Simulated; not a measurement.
# How the lattice of ZnSe takes up heat

Stilleite (ZnSe), cubic, space group F4̄3m (No. 216), with a = 5.567 Å. The phonons behind the curve were computed with LDA from displaced atoms in supercells that cover a 6 × 6 × 6 mesh of wavevectors, at the computed lattice constants.

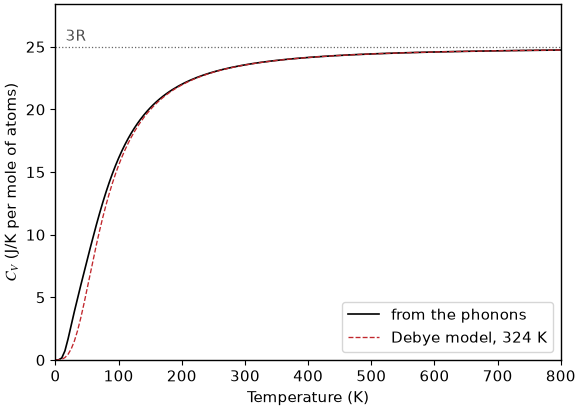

At 300 K the heat capacity is 23.6 J/K per mole of atoms, 94 % of the classical 3R = 24.9. Half of 3R is reached at 74 K and 90 % at 219 K. The highest phonon frequency is 253 cm⁻¹, which corresponds to 364 K: far below that temperature the stiffest modes are hardly excited. The dashed line is a Debye model with 324 K, taken from the second moment of the spectrum. It departs most near 40 K, where it is 2.6 J/K lower than the sum over the computed modes. The calculation is harmonic and at constant volume, so a measured heat capacity at constant pressure lies somewhat higher at high temperature.

Measured cost: 26 min on 1 × NVIDIA GB200 (shared by up to 2 runs) with 18 threads of Arm Neoverse V2, shared host (finite-displacement phonons and thermal conductivity, LDA, ZnSe, 2 atoms in the unit cell, k-mesh 12×12×12, cutoff 420 eV, q-mesh 6×6×6, third-order supercell 3×3×3, dense mesh 19×19×19).
